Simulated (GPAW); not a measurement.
# GaSb: how losses change with momentum transfer

GaSb (space group F4̄3m, No. 216); a = 6.118 Å. GPAW computed the loss function with PBE in the random-phase approximation, with local fields, on 12 × 12 × 12 k-points and with Lorentzian lines of 0.40 eV full width. Each curve belongs to one momentum that the fast electron hands over, and is widened by a Gaussian of 0.8 eV, much as a spectrometer would do.

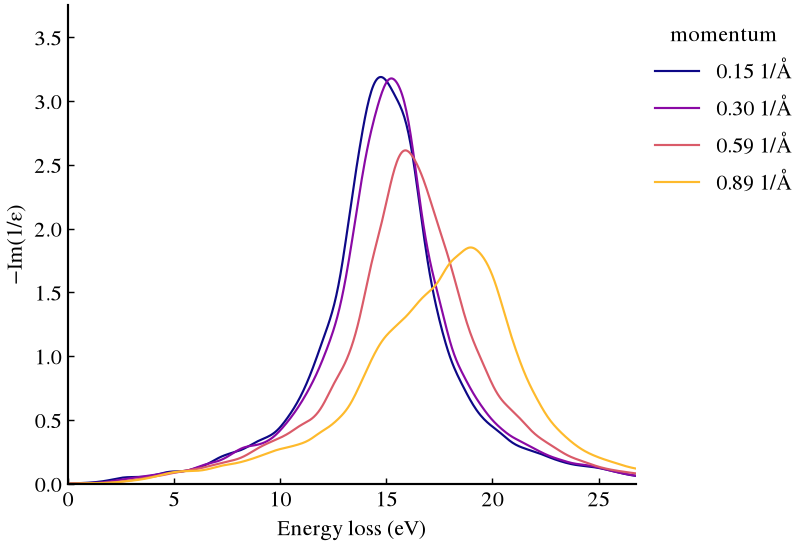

| momentum (1/Å) | highest point (eV) | its height |
| --- | --- | --- |
| 0.15 | 14.8 | 3.19 |
| 0.30 | 15.2 | 3.18 |
| 0.59 | 15.9 | 2.61 |
| 0.89 | 19.0 | 1.85 |

The highest point moves up with momentum, from 14.8 to 19.0 eV. Such a step can come from weight that passes from one maximum to another, rather than from one excitation that shifts. The momentum points along a body diagonal of the cube.

Wall times in the study that this comes from, which may hold more runs than are used here (GPAW, PBE, GaSb, 2 atoms, cutoff 450 eV), all on 1 thread of AMD EPYC 9R45 (Zen 5), shared host:

| run | k-mesh | local-field cutoff | wall time |
| --- | --- | --- | --- |
| SCF | 6×6×6 | – | 4.1 s |
| states at fixed density | 12×12×12 | – | 53 s |
| loss spectrum | 12×12×12 | 50 eV | 54 s |

Each time is that of one step. Some steps read the files of earlier runs, which need not all be listed here.
